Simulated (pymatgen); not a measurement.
# Mg₃ZnO₄ seen with X-rays and with neutrons

Mg₃ZnO₄ (space group P4/mmm, No. 123); a = 3.026 Å and c = 8.553 Å (computed by DFT). Both patterns were computed from this one structure by kinematic theory, for Cu Kα radiation (1.5418 Å) and neutrons of 1.494 Å (nuclear scattering alone). The axis d doesn’t depend on the wavelength, so lines of the same planes stand at the same place.

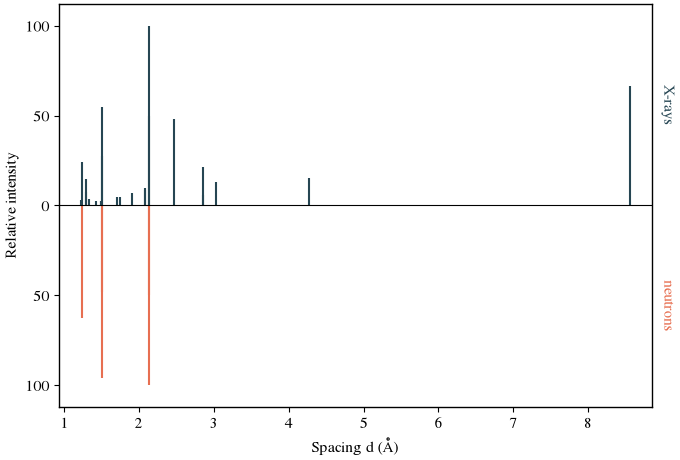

(110), at d = 2.140 Å, is the strongest line with both in the range shown. (114) goes from 55 % with X-rays to 96 % with neutrons. X-rays scatter from electrons, so Zn with 30 of them outweighs O with 8, and the atoms' scattering falls off towards small d. Neutrons scatter from nuclei, without such a fall-off, and with scattering lengths that have nothing to do with the number of electrons: 5.7 fm for Zn, 5.4 fm for Mg and 5.8 fm for O. The X-ray pattern was computed with B factors of 0.3 to 0.5 Å², the neutron pattern with B factors of 0.8 to 1.1 Å². Both patterns are scaled to their strongest line in the range shown; lines under about 2 % are missing. Whether Mg₃ZnO₄ takes this structure at room conditions isn't tested here.

Run times and hardware (pymatgen, Mg3ZnO4), all on 1 thread of Arm Neoverse V1, shared host:

| run | wall time |
| --- | --- |
| X-ray powder pattern | 1.5 s |
| neutron powder pattern | 1.5 s |
